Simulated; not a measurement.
# Run report: Ca$_{2}$SnN, geometry relaxation (part 1 of 2)

Ca$_{2}$SnN (I4/mmm, 4 atoms in the cell), computed with DFT PBE, scalar-relativistic, plane waves, PAW, no spin polarisation.

The structure was made by a generator, so it may or may not be a known phase. Figures and captions count atoms from 1; the log counts them from 0 in places.

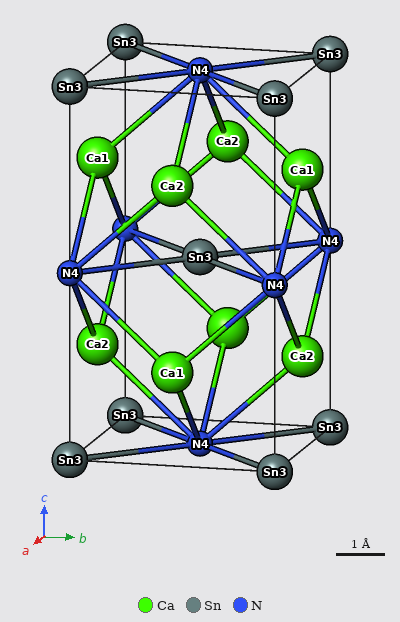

*The input geometry (ball-and-stick view of the cell 2 times as large as that of the calculation, set on its symmetry axes, seen slightly off an axis; atoms are numbered from 1 in the order of the input). An atom can appear more than once, as a periodic image.*

## The input
```yaml
crystal:
  lattice:
    - [-2.21226225, 2.21226225, 3.98620745]
    - [2.21226225, -2.21226225, 3.98620745]
    - [2.21226225, 2.21226225, -3.98620745]
  atoms:
    - { symbol: Ca, position: [0.75, 0.25, 0.5] }
    - { symbol: Ca, position: [0.25, 0.75, 0.5] }
    - { symbol: Sn, position: [0.0, 0.0, 0.0] }
    - { symbol: "N", position: [0.5, 0.5, 0.0] }
basis:
  ecutwfc: 420
kpoints:
  mp_grid: { grid: [6, 6, 6] }
hamiltonian:
  xc: pbe
scf:
  occupations: { method: gaussian, width: 0.1 }
  lower_state_search: "off"
output:
  forces: true
  stress: true
  eigenvalues: true
relax:
  adjacent_minimum: "off"
  f_tol: 0.04
  max_steps: 70
  cell: { stress_tol: 0.4 }
```

Machine: 1 thread of AMD EPYC (Zen 3), 24 GiB of memory available, shared host.

Run as:
```bash
dft run input.yaml --threads 1 --pin off --max-ram 2560MiB --backend cpu --events-out ev --progress --plain --runs-dir out
```

## What the program printed
```
Engine: dft, x86_64-unknown-linux-gnu
Pseudopotentials: kind: paw
Pseudopotential: Ca, paw, valence charge 10, recommended cutoff 420 eV (normal), Ca.paw
Pseudopotential: Sn, paw, valence charge 14, recommended cutoff 420 eV (normal), Sn.paw
Pseudopotential: N, paw, valence charge 5, recommended cutoff 420 eV (normal), N.paw
Functional definition: PBE
  parameter kappa = 0.804
  parameter beta = 0.06672455060314922
  exchange = pbe_x(kappa = kappa, mu = beta*pi^2/3)
  correlation = pbe_c(beta = beta)
Crystal: 4 atoms, lattice volume = 78.036 Å³
Basis set: ecut = 420 eV, 1557 PW (Γ), exchange–correlation on 72×72×72 points (8 copies of the dense FFT grid, shifted against one another)
Bands: 24, of which v1, the nominal top of the filled ones, is band 20 counted from 1 (19 counted from 0)
Symmetry: 16 space group operations
Space group: I4/mmm (ITA 139), of the structure as read, at distance tolerance 4.3e-5 Å
k-points: 30 of 216
Non-local potential: Ca, projectors of the file, l = 0: 3, l = 1: 2, l = 2: 2
Non-local potential: Sn, projectors of the file, l = 0: 2, l = 1: 2, l = 2: 2, l = 3: 2
Non-local potential: N, projectors of the file, l = 0: 2, l = 1: 2, l = 2: 1
PAW form: soft (Blöchl's): semilocal exchange-correlation on the pseudo side does not see the compensation charge
PAW one-centre angular grid: Ca, 110 points (default); XC on 64 Gauss nodes
PAW one-centre angular grid: Sn, 590 points (default); XC on 64 Gauss nodes
PAW one-centre angular grid: N, 110 points (default); XC on 64 Gauss nodes
Initial density: superposition of atomic densities (neutral atoms: chi_scale 0, normalization atom), corrected by the library's trained network
Initial wavefunctions: pseudopotential atomic-orbital guess
Functional: x = pbe(κ = 0.804, μ = 0.2195149727645171), c = pbe(β = 0.06672455060314922)
SCF iter   1: F=—  HF=-10040.774121 eV  |F-HF|=—  |Δ(HF+E_count)|=         —  Δρ=4.76e-3  dr2=3.18e-2  ethr=1.77e-3  ⟨swp⟩=7.8  Hψ=3728  notcnv=0
preconditioner: auto → none  [insulator: Δε(μ)=0.098 eV  Ē_g=17.126 eV  σ=0.100 eV  W_gap=0.51  n_scr=14 (ndim 8)  ℏωp=24.9 eV  f_vac=0.000  D(μ)=2.15/eV (n_scr^D=14)  ε∞_Penn≈3.1]
SCF iter   2: F=—  HF=-10040.770559 eV  |F-HF|=—  |Δ(HF+E_count)|=   3.56e-3  Δρ=1.51e-3  dr2=3.21e-3  ethr=8.15e-5  ⟨swp⟩=1.5  Hψ=984  notcnv=0
SCF iter   3: F=—  HF=-10040.770529 eV  |F-HF|=—  |Δ(HF+E_count)|=   2.95e-5  Δρ=2.71e-4  dr2=3.16e-5  ethr=8.22e-6  ⟨swp⟩=2.0  Hψ=850  notcnv=0
SCF iter   4: F=—  HF=-10040.770567 eV  |F-HF|=—  |Δ(HF+E_count)|=   3.74e-5  Δρ=8.21e-5  dr2=5.11e-6  ethr=8.10e-8  ⟨swp⟩=2.0  Hψ=1055  notcnv=0
SCF iter   5: F=—  HF=-10040.770568 eV  |F-HF|=—  |Δ(HF+E_count)|=   1.52e-6  Δρ=1.64e-5  dr2=2.23e-7  ethr=1.31e-8  ⟨swp⟩=2.0  Hψ=1048  notcnv=0
SCF iter   6: F=-10040.770568 eV  HF=-10040.770568 eV  |F-HF|=1.70e-8  |Δ(HF+E_count)|=   1.15e-7  Δρ=4.57e-6  dr2=2.18e-8  ethr=2.56e-10  ⟨swp⟩=7.4  Hψ=3159  notcnv=0
SCF 1 converged in 6 iterations: F = -10040.770568 eV  dr2 = 2.18e-8
  greatest PAW one-centre occupation: 0.995 electrons in one spin orbital (limit 2), on the Ca atom at site 1 (counted from 0), in its partial waves of l = 0
relax step   1: F+E_penalty+E_count = -10040.77056823 eV  Δ(F+E_penalty+E_count) = +0.000e0 eV  max|allowed force component| = 1.561e-17 eV/Å  Δτ_max = 0.0000 Å  P = +7.991 GPa  Ω = 78.036 Å³  (6 SCF iters, dr2 threshold 1.00e-7 eV, accepted)
Crystal: 4 atoms, lattice volume = 89.524 Å³
Basis set: ecut = 420 eV, 1717 PW (Γ), exchange–correlation on 72×72×72 points (8 copies of the dense FFT grid, shifted against one another)
Initial density: handed on by an earlier stage of this run
Initial wavefunctions: those handed on with the density
iter 1 solved again at ethr=7.84e-4 eV; its pass at ethr=3.10e-3 eV (dr2=3.06e-1 eV) is discarded
SCF iter   1: F=—  HF=-10041.043641 eV  |F-HF|=—  |Δ(HF+E_count)|=         —  Δρ=1.26e-2  dr2=3.02e-1  ethr=7.84e-4  ⟨swp⟩=1.0  Hψ=4689  notcnv=0
preconditioner: auto → Kerker (q_TF=auto, 2.375 Å⁻¹)  [metal: Δε(μ)=0.087 eV  Ē_g=17.039 eV  σ=0.100 eV  W_gap=0.46  n_scr=14 (ndim 8)  ℏωp=23.2 eV  f_vac=0.000  D(μ)=2.77/eV (n_scr^D=14)]
SCF iter   2: F=—  HF=-10041.004458 eV  |F-HF|=—  |Δ(HF+E_count)|=   3.92e-2  Δρ=5.15e-3  dr2=6.39e-2  ethr=7.75e-4  ⟨swp⟩=2.0  Hψ=909  notcnv=0
SCF iter   3: F=—  HF=-10040.991284 eV  |F-HF|=—  |Δ(HF+E_count)|=   1.32e-2  Δρ=1.66e-3  dr2=5.61e-3  ethr=1.64e-4  ⟨swp⟩=2.0  Hψ=891  notcnv=0
SCF iter   4: F=—  HF=-10040.989593 eV  |F-HF|=—  |Δ(HF+E_count)|=   1.69e-3  Δρ=4.00e-4  dr2=2.52e-4  ethr=1.44e-5  ⟨swp⟩=2.0  Hψ=883  notcnv=0
SCF iter   5: F=—  HF=-10040.989556 eV  |F-HF|=—  |Δ(HF+E_count)|=   3.63e-5  Δρ=1.62e-4  dr2=3.51e-5  ethr=6.45e-7  ⟨swp⟩=2.1  Hψ=1022  notcnv=0
SCF iter   6: F=—  HF=-10040.989553 eV  |F-HF|=—  |Δ(HF+E_count)|=   3.14e-6  Δρ=3.96e-5  dr2=1.96e-6  ethr=9.01e-8  ⟨swp⟩=3.0  Hψ=1199  notcnv=0
SCF iter   7: F=-10040.989554 eV  HF=-10040.989554 eV  |F-HF|=6.64e-8  |Δ(HF+E_count)|=   4.78e-7  Δρ=1.27e-5  dr2=2.13e-7  ethr=1.03e-9  ⟨swp⟩=7.4  Hψ=3473  notcnv=0
SCF 2 converged in 7 iterations: F = -10040.989554 eV  dr2 = 2.13e-7
relax step   2: F+E_penalty+E_count = -10040.98955353 eV  Δ(F+E_penalty+E_count) = -2.190e-1 eV  max|allowed force component| = 1.735e-17 eV/Å  Δτ_max = 0.0000 Å  P = -0.702 GPa  Ω = 89.524 Å³  energy of the carried Pulay correction = -8.358e-3 eV  (7 SCF iters, dr2 threshold 4.00e-7 eV, accepted)
Crystal: 4 atoms, lattice volume = 89.150 Å³
iter 1 solved again at ethr=2.59e-5 eV; its pass at ethr=3.10e-3 eV (dr2=1.01e-2 eV) is discarded
SCF iter   1: F=—  HF=-10041.003722 eV  |F-HF|=—  |Δ(HF+E_count)|=         —  Δρ=2.72e-3  dr2=1.00e-2  ethr=2.59e-5  ⟨swp⟩=1.5  Hψ=4498  notcnv=0
preconditioner: auto → Kerker (q_TF=auto, 2.377 Å⁻¹)  [metal: Δε(μ)=0.071 eV  Ē_g=16.940 eV  σ=0.100 eV  W_gap=0.34  n_scr=14 (ndim 8)  ℏωp=23.3 eV  f_vac=0.000  D(μ)=2.19/eV (n_scr^D=14)]
SCF iter   2: F=—  HF=-10041.002864 eV  |F-HF|=—  |Δ(HF+E_count)|=   8.58e-4  Δρ=1.18e-3  dr2=1.80e-3  ethr=2.58e-5  ⟨swp⟩=1.4  Hψ=739  notcnv=0
SCF iter   3: F=—  HF=-10041.002729 eV  |F-HF|=—  |Δ(HF+E_count)|=   1.35e-4  Δρ=2.39e-4  dr2=5.18e-5  ethr=4.61e-6  ⟨swp⟩=2.0  Hψ=798  notcnv=0
SCF iter   4: F=—  HF=-10041.002736 eV  |F-HF|=—  |Δ(HF+E_count)|=   7.65e-6  Δρ=4.19e-5  dr2=1.94e-6  ethr=1.33e-7  ⟨swp⟩=2.1  Hψ=909  notcnv=0
iter 5 did not close the SCF: its close was put off for the readings that it lacked (scf_convergence_deferred on its scf_iter line)
SCF iter   5: F=-10041.002737 eV  HF=-10041.002737 eV  |F-HF|=8.13e-9  |Δ(HF+E_count)|=   3.45e-7  Δρ=1.23e-5  dr2=1.19e-7  ethr=4.98e-9  ⟨swp⟩=2.0  Hψ=1066  notcnv=0
SCF iter   6: F=-10041.002737 eV  HF=-10041.002737 eV  |F-HF|=2.47e-9  |Δ(HF+E_count)|=   2.22e-8  Δρ=3.86e-6  dr2=1.64e-8  ethr=3.05e-10  ⟨swp⟩=2.6  Hψ=2607  notcnv=0
SCF 3 converged in 6 iterations: F = -10041.002737 eV  dr2 = 1.64e-8
relax step   3: F+E_penalty+E_count = -10041.00273662 eV  Δ(F+E_penalty+E_count) = -1.318e-2 eV  max|allowed force component| = 3.816e-17 eV/Å  Δτ_max = 0.0000 Å  P = -0.046 GPa  Ω = 89.150 Å³  energy of the carried Pulay correction = -7.880e-3 eV  (6 SCF iters, dr2 threshold 4.00e-7 eV, accepted)
Initial wavefunctions: pseudopotential atomic-orbital guess (no wavefunctions were taken with the density)
iter 1 solved again at ethr=2.01e-6 eV; its pass at ethr=3.10e-3 eV (dr2=7.82e-4 eV) is discarded
SCF iter   1: F=—  HF=-10041.017619 eV  |F-HF|=—  |Δ(HF+E_count)|=         —  Δρ=5.28e-4  dr2=9.92e-5  ethr=2.01e-6  ⟨swp⟩=3.0  Hψ=5676  notcnv=0
preconditioner: auto → Kerker (q_TF=auto, 2.377 Å⁻¹)  [metal: Δε(μ)=0.067 eV  Ē_g=16.938 eV  σ=0.100 eV  W_gap=0.35  n_scr=14 (ndim 8)  ℏωp=23.3 eV  f_vac=0.000  D(μ)=2.24/eV (n_scr^D=14)]
SCF iter   2: F=—  HF=-10041.017696 eV  |F-HF|=—  |Δ(HF+E_count)|=   7.73e-5  Δρ=2.41e-4  dr2=9.46e-6  ethr=2.54e-7  ⟨swp⟩=2.0  Hψ=904  notcnv=0
SCF iter   3: F=—  HF=-10041.017733 eV  |F-HF|=—  |Δ(HF+E_count)|=   3.73e-5  Δρ=4.85e-5  dr2=5.76e-7  ethr=2.42e-8  ⟨swp⟩=2.0  Hψ=908  notcnv=0
SCF iter   4: F=—  HF=-10041.017735 eV  |F-HF|=—  |Δ(HF+E_count)|=   2.19e-6  Δρ=3.49e-6  dr2=4.66e-9  ethr=1.48e-9  ⟨swp⟩=2.0  Hψ=912  notcnv=0
iter 5 did not close the SCF: its close was put off for the readings that it lacked (scf_convergence_deferred on its scf_iter line)
SCF iter   5: F=-10041.017735 eV  HF=-10041.017735 eV  |F-HF|=7.46e-11  |Δ(HF+E_count)|=   1.94e-9  Δρ=7.69e-7  dr2=7.66e-10  ethr=1.19e-11  ⟨swp⟩=2.0  Hψ=1109  notcnv=0
SCF iter   6: F=-10041.017735 eV  HF=-10041.017735 eV  |F-HF|=4.91e-11  |Δ(HF+E_count)|=  1.87e-10  Δρ=2.97e-7  dr2=1.42e-10  ethr=1.97e-12  ⟨swp⟩=2.9  Hψ=2445  notcnv=0
SCF 4 converged in 6 iterations: F = -10041.017735 eV  dr2 = 1.42e-10
relax step   4: F+E_penalty+E_count = -10041.01773547 eV  Δ(F+E_penalty+E_count) = -1.500e-2 eV  max|allowed force component| = 2.255e-17 eV/Å  Δτ_max = 0.0000 Å  P = +0.166 GPa  Ω = 89.150 Å³  stress off target by 4.62e-1 GPa  SCF on the basis re-selected at this cell (its energy is not comparable with the rows above)  (6 SCF iters)
basis re-selected at this cell: Δ(F+E_penalty+E_count) = -1.500e-2 eV, ΔP = +0.213 GPa vs the last step (what re-selecting the basis moved, of the pressure what is left beyond the Pulay correction that the steps carried, after the strain that the cell walked since its last selection, with what the two solves' SCF thresholds leave and, on support functions, any second-order correction that the steps lacked; it is no measure of the basis error at this ecutwfc). This SCF's stress stands 4.62e-1 GPa from its target on what of the cell is left free (relax.cell.stress_tol is 4.00e-1 GPa) and its largest allowed force component is 2.26e-17 eV/Å (relax.f_tol is 4.00e-2 eV/Å): not within both, so this SCF does not close the relaxation
Crystal: 4 atoms, lattice volume = 89.323 Å³
iter 1 solved again at ethr=1.08e-6 eV; its pass at ethr=3.10e-3 eV (dr2=4.22e-4 eV) is discarded
SCF iter   1: F=—  HF=-10041.018187 eV  |F-HF|=—  |Δ(HF+E_count)|=         —  Δρ=5.31e-4  dr2=4.00e-4  ethr=1.08e-6  ⟨swp⟩=2.1  Hψ=4296  notcnv=0
preconditioner: auto → Kerker (q_TF=auto, 2.376 Å⁻¹)  [metal: Δε(μ)=0.040 eV  Ē_g=16.938 eV  σ=0.100 eV  W_gap=0.22  n_scr=14 (ndim 8)  ℏωp=23.2 eV  f_vac=0.000  D(μ)=2.29/eV (n_scr^D=14)]
SCF iter   2: F=—  HF=-10041.018149 eV  |F-HF|=—  |Δ(HF+E_count)|=   3.80e-5  Δρ=1.98e-4  dr2=5.58e-5  ethr=1.02e-6  ⟨swp⟩=1.8  Hψ=759  notcnv=0
SCF iter   3: F=—  HF=-10041.018142 eV  |F-HF|=—  |Δ(HF+E_count)|=   6.43e-6  Δρ=4.78e-5  dr2=2.44e-6  ethr=1.43e-7  ⟨swp⟩=1.8  Hψ=759  notcnv=0
iter 4 did not close the SCF: its close was put off for the readings that it lacked (scf_convergence_deferred on its scf_iter line)
SCF iter   4: F=-10041.018142 eV  HF=-10041.018142 eV  |F-HF|=9.60e-8  |Δ(HF+E_count)|=   1.13e-9  Δρ=1.43e-5  dr2=1.67e-7  ethr=6.27e-9  ⟨swp⟩=2.0  Hψ=1051  notcnv=0
iter 5 did not close the SCF: its close was put off for the readings that it lacked (scf_convergence_deferred on its scf_iter line)
SCF iter   5: F=-10041.018142 eV  HF=-10041.018142 eV  |F-HF|=9.05e-9  |Δ(HF+E_count)|=   2.49e-8  Δρ=5.90e-6  dr2=3.23e-8  ethr=4.29e-10  ⟨swp⟩=2.0  Hψ=1050  notcnv=0
SCF iter   6: F=-10041.018142 eV  HF=-10041.018142 eV  |F-HF|=3.26e-9  |Δ(HF+E_count)|=   2.17e-9  Δρ=1.95e-6  dr2=3.51e-9  ethr=8.27e-11  ⟨swp⟩=2.0  Hψ=2406  notcnv=0
SCF 5 converged in 6 iterations: F = -10041.018142 eV  dr2 = 3.51e-9
relax step   5: F+E_penalty+E_count = -10041.01814240 eV  Δ(F+E_penalty+E_count) = -4.069e-4 eV  max|allowed force component| = 1.041e-17 eV/Å  Δτ_max = 0.0000 Å  P = +0.004 GPa  Ω = 89.323 Å³  energy of the carried Pulay correction = -1.438e-4 eV  (6 SCF iters, dr2 threshold 4.00e-7 eV, accepted)
iter 1 solved again at ethr=1.00e-6 eV; its pass at ethr=3.10e-3 eV (dr2=3.90e-4 eV) is discarded
SCF iter   1: F=—  HF=-10041.018308 eV  |F-HF|=—  |Δ(HF+E_count)|=         —  Δρ=1.38e-5  dr2=3.38e-8  ethr=1.00e-6  ⟨swp⟩=3.0  Hψ=5542  notcnv=0
eigensolver tolerance schedule: the retry pair's looser diagonalisation over-reported the residual by 11539.28 of it (diagonalisation noise at an unbounded share of the residual, at the tolerance the schedule requests for it); recorded, not acted on — ethr = c·dr2/N_el stays at c = 1.0e-1
preconditioner: auto → Kerker (q_TF=auto, 2.376 Å⁻¹)  [metal: Δε(μ)=0.044 eV  Ē_g=16.937 eV  σ=0.100 eV  W_gap=0.24  n_scr=14 (ndim 8)  ℏωp=23.2 eV  f_vac=0.000  D(μ)=2.28/eV (n_scr^D=14)]
SCF iter   2: F=—  HF=-10041.018306 eV  |F-HF|=—  |Δ(HF+E_count)|=   1.48e-6  Δρ=6.84e-6  dr2=4.80e-9  ethr=8.68e-11  ⟨swp⟩=3.1  Hψ=1492  notcnv=0
iter 3 did not close the SCF: its close was put off for the readings that it lacked (scf_convergence_deferred on its scf_iter line)
SCF iter   3: F=-10041.018306 eV  HF=-10041.018306 eV  |F-HF|=2.82e-9  |Δ(HF+E_count)|=   5.41e-8  Δρ=1.64e-6  dr2=3.95e-10  ethr=1.23e-11  ⟨swp⟩=2.0  Hψ=1062  notcnv=0
iter 4 did not close the SCF: its close was put off for the readings that it lacked (scf_convergence_deferred on its scf_iter line)
SCF iter   4: F=-10041.018306 eV  HF=-10041.018306 eV  |F-HF|=2.53e-10  |Δ(HF+E_count)|=   2.74e-9  Δρ=5.04e-7  dr2=5.68e-11  ethr=1.01e-12  ⟨swp⟩=2.0  Hψ=1060  notcnv=0
iter 5 did not close the SCF: its close was put off for the readings that it lacked (scf_convergence_deferred on its scf_iter line)
SCF iter   5: F=-10041.018306 eV  HF=-10041.018306 eV  |F-HF|=0.00e0  |Δ(HF+E_count)|=  2.67e-10  Δρ=6.15e-8  dr2=5.90e-12  ethr=1.00e-12  ⟨swp⟩=2.0  Hψ=792  notcnv=0
SCF iter   6: F=-10041.018306 eV  HF=-10041.018306 eV  |F-HF|=3.64e-12  |Δ(HF+E_count)|=    0.00e0  Δρ=1.66e-8  dr2=4.67e-13  ethr=1.00e-12  ⟨swp⟩=1.2  Hψ=1614  notcnv=0
SCF 6 converged in 6 iterations: F = -10041.018306 eV  dr2 = 4.67e-13
relax step   6: F+E_penalty+E_count = -10041.01830634 eV  Δ(F+E_penalty+E_count) = -1.639e-4 eV  max|allowed force component| = 1.648e-17 eV/Å  Δτ_max = 0.0000 Å  P = +0.005 GPa  Ω = 89.323 Å³  stress off target by 2.69e-2 GPa  SCF on the basis re-selected at this cell (its energy is not comparable with the rows above)  (6 SCF iters)
```

Cost: the PBE cell relaxation behind this (4 atoms in its input) took 19 s of wall time on one thread of AMD EPYC 7B13 (Zen 3). The machine was shared, and the program was a development build.
